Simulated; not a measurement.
# VBr₃: crystal structure

VBr₃, hexagonal, space group P6₃/mmc (No. 194), a = 9.792 Å and c = 3.372 Å. The picture shows the structure after relaxing cell and atoms with r²SCAN.

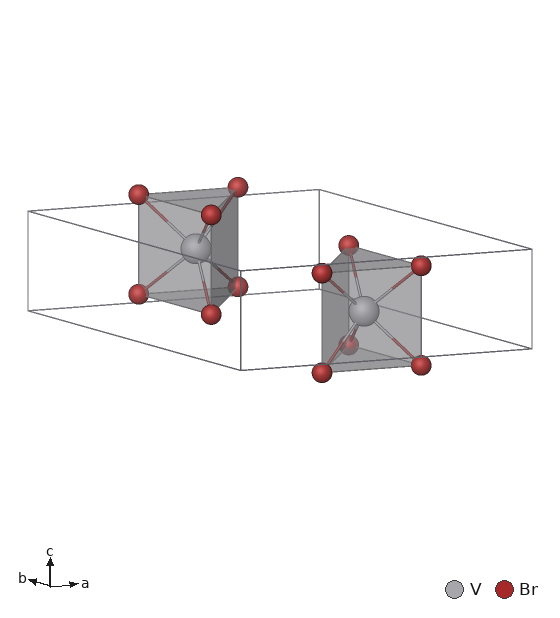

The V atoms sit inside the shaded polyhedra. Thin lines mark the conventional cell. Atoms beyond the cell are drawn where they complete the neighbours of those inside.

Around each V lie six Br, at the corners of a trigonal prism, 2.56 Å away. The VBr₆ trigonal prisms share faces with one another. Each Br is bound to two V. The bonds drawn link the atoms into chains.

The conventional cell holds 2 formula units in 280.0 Å³, which makes a density of 3.45 g/cm³. The run says nothing on whether this crystal structure is the stable one.

Cost of the run (cell relaxation, r2SCAN, spin-polarised, VBr3, 8 atoms, k-mesh 5×5×11, cutoff 500 eV): 12 min of wall time on 1 thread of Arm Neoverse V1, shared host.
